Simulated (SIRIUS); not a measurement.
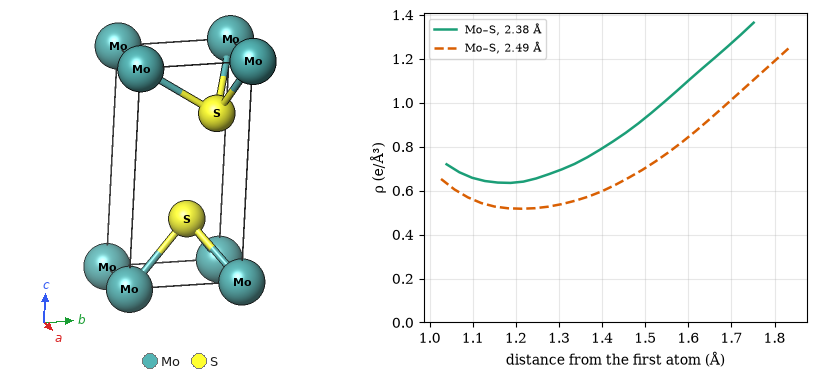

*MoS2. Total electron density along straight lines between neighbouring atoms. The curves leave out the atomic cores. The structure is drawn too.*

Space group P1; not relaxed (largest force 1.2 eV/Å).

All numbers below come from Kohn-Sham DFT of a periodic cell, PBE, all-electron FP-LAPW in SIRIUS.

What can be read from the curves?

Answer. Mo–S (2.38 Å): the density is about 0.64 e/Å³ at the midpoint.
Mo–S (2.49 Å): ρ is about 0.52 e/Å³ halfway.

Timing: the PBE single point behind this (3 atoms in its input) took 22 min of wall time on one thread of Arm Neoverse V2. The host was shared with other jobs, which can slow a run.
